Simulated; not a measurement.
# CaPb: 7 runs along one coordinate

System: CaPb (P4mm, 2 atoms in the cell).
Method: DFT LDA, scalar-relativistic, plane waves, PAW, no spin polarisation.

The 7 runs differ only in the geometry, by an even scaling of the cell at fixed fractional positions. The structure derives from a Materials Project entry.

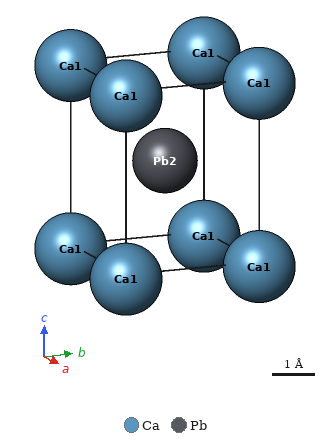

Figure 1. The structure of run 4 (spheres-only view of the cell of the calculation, seen slightly off an axis; atoms are numbered from 1 in the order of the input).

### Input of run 4
```yaml
crystal:
  lattice:
    - [3.4684021342, 0.0, 0.0]
    - [0.0, 3.4684021342, 0.0]
    - [0.0, 0.0, 4.5272385114]
  atoms:
    - { symbol: Ca, position: [0.0, 0.0, -0.024960028] }
    - { symbol: Pb, position: [0.5, 0.5, 0.5048279344] }
basis:
  ecutwfc: 420
kpoints:
  mp_grid: { grid: [14, 14, 10] }
hamiltonian:
  xc: lda
scf:
  occupations: { method: gaussian, width: 0.15 }
output:
  forces: true
  stress: true
  eigenvalues: true
```

Command:
```bash
dft run input.yaml --threads 1 --pin off --max-ram 2048MiB --backend cpu --events-out ev --progress --plain --runs-dir out
```

Run 2 differs from it as follows:
```diff
-    - [3.4684021342, 0.0, 0.0]
-    - [0.0, 3.4684021342, 0.0]
-    - [0.0, 0.0, 4.5272385114]
+    - [3.4104798186, 0.0, 0.0]
+    - [0.0, 3.4104798186, 0.0]
+    - [0.0, 0.0, 4.4516336283]
```

### Results, with one run withheld

```csv
run,volume per atom (Å³),"free energy per atom, from the lowest run given (meV)",pressure (GPa)
1,25.239,27.18,4.32
2,25.889,?,?
3,26.558,3.75,1.50
4,27.231,0.00,0.32
5,27.915,0.93,−0.73
6,28.618,6.26,−1.67
7,29.325,15.48,−2.49
```

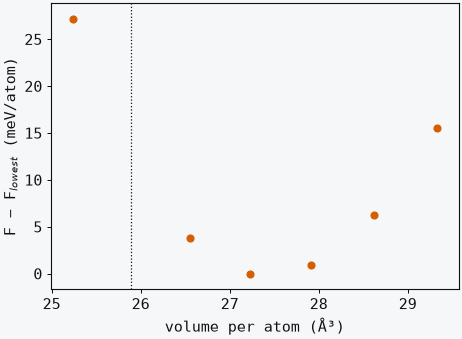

Figure 2. Free energy per atom of the runs given; the dotted line marks run 2.

Estimate the energy of run 2 from the others.

A cubic polynomial in V^(−2/3) (the Birch–Murnaghan form), fitted to the 6 runs given, misses them by at most 0.01 meV per atom. With x = V^(−2/3) − 0.10996 Å⁻², it reads F = −0.19391 + 10.199 x + 6.8828e+05 x² + 1.3367e+06 x³ (meV per atom). At run 2 it gives 12.73 meV per atom, and the run itself gives 12.73. The slope of the fit gives a pressure −dF/dV of 2.84 GPa there, and the run prints 2.84 GPa. The fit has its minimum at 27.428 Å³ per atom, where V d²F/dV² gives 43.2 GPa. Cell shape and fractional positions are held, so this is the stiffness under even scaling; the relaxed bulk modulus wasn't computed.

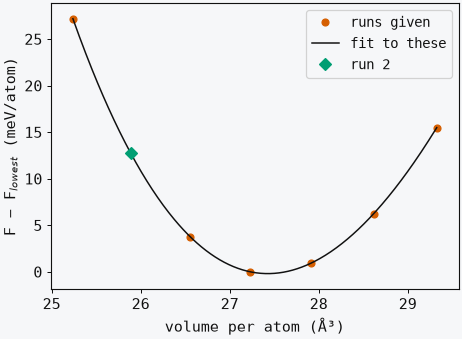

Figure 3. The fit and the withheld run.

### Output, shortened to warnings, some set-up lines, iterations and results (run 2)
```
Basis set: ecut = 420 eV, 1011 PW (Γ)
Symmetry: 8 space group operations
k-points: 216 of 1960 (time reversal used)
Initial density: superposition of atomic densities (neutral atoms: chi_scale 0, normalization atom), corrected by the library's trained network
[...]
SCF iter   1: F=—  HF=-13376.176162 eV  |F-HF|=—  |Δ(HF+E_count)|=         —  Δρ=5.81e-3  dr2=1.13e-2  ethr=1.77e-3  ⟨swp⟩=7.3  Hψ=21832  notcnv=0
SCF iter   2: F=—  HF=-13376.174108 eV  |F-HF|=—  |Δ(HF+E_count)|=   2.05e-3  Δρ=3.03e-3  dr2=2.82e-3  ethr=4.71e-5  ⟨swp⟩=1.3  Hψ=5391  notcnv=0
SCF iter   3: F=—  HF=-13376.173324 eV  |F-HF|=—  |Δ(HF+E_count)|=   7.84e-4  Δρ=3.67e-4  dr2=7.94e-5  ethr=1.17e-5  ⟨swp⟩=2.4  Hψ=5624  notcnv=0
SCF iter   4: F=—  HF=-13376.173314 eV  |F-HF|=—  |Δ(HF+E_count)|=   1.03e-5  Δρ=1.18e-4  dr2=8.13e-6  ethr=3.31e-7  ⟨swp⟩=2.0  Hψ=4079  notcnv=0
SCF iter   5: F=—  HF=-13376.173313 eV  |F-HF|=—  |Δ(HF+E_count)|=   1.11e-6  Δρ=2.48e-5  dr2=5.17e-7  ethr=3.39e-8  ⟨swp⟩=2.0  Hψ=3929  notcnv=0
SCF iter   6: F=—  HF=-13376.173313 eV  |F-HF|=—  |Δ(HF+E_count)|=   3.75e-8  Δρ=1.08e-5  dr2=1.03e-7  ethr=4.17e-10  ⟨swp⟩=7.0  Hψ=18224  notcnv=0
SCF iter   7: F=-13376.173313 eV  HF=-13376.173313 eV  |F-HF|=4.78e-9  |Δ(HF+E_count)|=   2.69e-8  Δρ=3.18e-6  dr2=7.95e-9  ethr=4.17e-10  ⟨swp⟩=4.0  Hψ=10190  notcnv=0
SCF 1 converged in 7 iterations: F = -13376.173313 eV  dr2 = 7.95e-9
SCF converged after 7 iterations
Free energy (F): -13376.173313 eV
Harris-Foulkes:  -13376.173313 eV  (|F-HF|=4.78e-9)
Internal energy: -13376.163376 eV  (E = F + TS)
E sigma→0 (E₀):  -13376.168344 eV
Entropy (-TS):   -0.009937 eV (-4.969 meV/atom)
Fermi energy:    10.781361 eV
--- Per-component energies (eV) ---
  E_band       = -145.179317
  E_kinetic    = 573.639763
  E_local      = -1657.887076  (includes V_loc(G=0)·N_el)
  E_nonlocal   = 420.742905
  E_hartree    = 615.948579
  E_xc         = -355.963308
  E_vxc        = -305.815356  (∫ρ·V_xc dr)
  E_paw        = -10921.797562  (= ΣΔE_a)
  E_vpaw       = -407.755632  (= ΣTr[D̂ρ^β])
  E_aug_tail   = 0.000042  (compensation charges beyond the density's cutoff)
  E_ewald      = -2051.052171
  E_core_change = 0.205452  (= ΣΔE_core)
  E_smearing   = -0.009937  (= −TS)
  E_closure    = 0.000000  (closes the sum)
  Σ components = -13376.173313   (vs F -13376.173313, Δ=0.00e0)
--- Forces (eV/Å), atoms counted from 1 ---
  atom   1  Ca     0.00000000     0.00000000     0.57676881
  atom   2  Pb     0.00000000     0.00000000    -0.57681511
  max |Σ_I F_I| component: 4.63e-5 eV/Å
--- Stress (GPa, compression-positive) ---
        3.184656       0.000000      -0.000000
        0.000000       3.184656       0.000000
       -0.000000       0.000000       2.136511
  P = ⅓ Tr σ = 2.8353 GPa (28.353 kbar)
```

Notes: Spin–orbit coupling is left out, which matters for Pb.

Time and hardware: 7 timed runs behind this (LDA single point; inputs of 2 atoms) took 14 to 16 s of wall time each (median 15 s), on one thread of Arm Neoverse V2. The hosts were shared with other jobs. The program was a development build.
